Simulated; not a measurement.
# Structure of Al₂Au

Al₂Au (space group Fm3̄m, No. 225), a = 5.957 Å. Cell and atoms were relaxed with LDA.

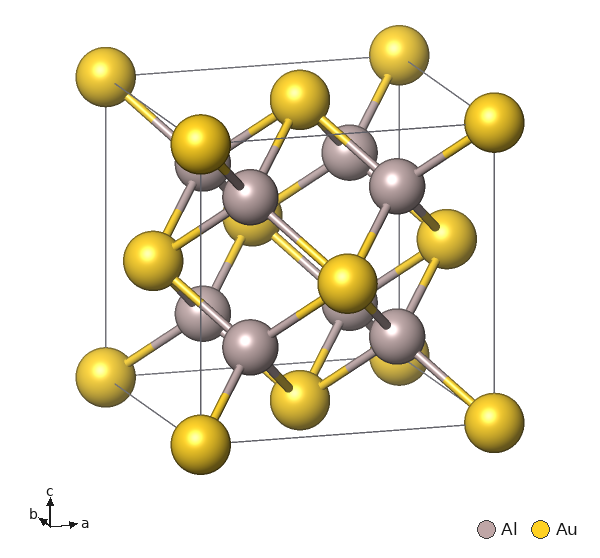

The picture shows more atoms than one cell owns: a corner is shared by eight cells, an edge by four and a face by two. That gives:

| element | place | drawn | share of each | atoms |
| --- | --- | --- | --- | --- |
| Al | inside | 8 | 1 | 8 |
| Au | at a corner | 8 | 1/8 | 1 |
| Au | on a face | 6 | 1/2 | 3 |

So the cell holds 8 Al and 4 Au, which is four formula units of Al₂Au.

Its volume is 211.36 Å³ and the atoms in it weigh 1003.72 u, so the density is 1003.72 × 1.6605 / 211.36 = 7.89 g/cm³.

The run (cell relaxation, LDA, Al2Au, 3 atoms, k-mesh 14×14×14, cutoff 420 eV) took 6 s on 4 threads of Arm Neoverse V2, shared host.
